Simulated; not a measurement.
# LuBi: vibrational heat capacity

LuBi in the cubic space group Fm3̄m, with a = 6.041 Å. The phonons behind the curve were computed with PBEsol+D3(BJ) by density-functional perturbation theory on 4 × 4 × 4 wavevectors, at the computed lattice constants.

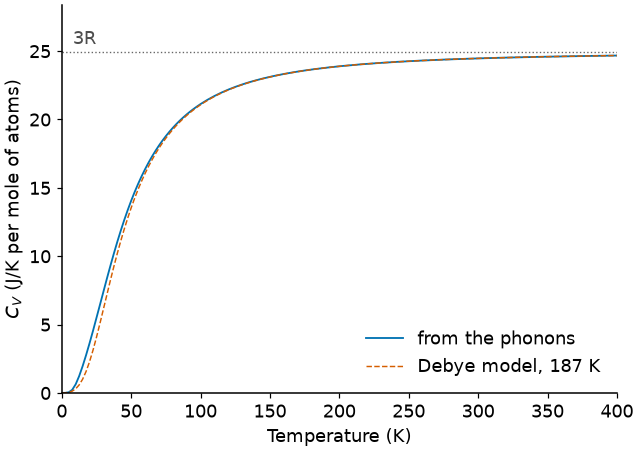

At 300 K the heat capacity is 24.5 J/K per mole of atoms, 98 % of the classical 3R = 24.9. Half of 3R is reached at 44 K and 90 % at 127 K. The highest phonon frequency is 141 cm⁻¹, which corresponds to 203 K: far below that temperature the stiffest modes are hardly excited. The dashed line is a Debye model with 187 K, taken from the second moment of the spectrum. It departs most near 22 K, where it is 1.4 J/K lower than the sum over the computed modes. The calculation is harmonic and at constant volume, so a measured heat capacity at constant pressure lies somewhat higher at high temperature.

The structure is taken as given: this run doesn't tell whether it is the form that the compound takes at room conditions.

Run time: 1.5 h on 4 threads of Intel Xeon at 2.50GHz (Skylake/Cascade Lake), shared host (DFPT phonons, PBEsol+D3(BJ), LuBi, 2 atoms, k-mesh 16×16×16, cutoff 420 eV, q-mesh 4×4×4).
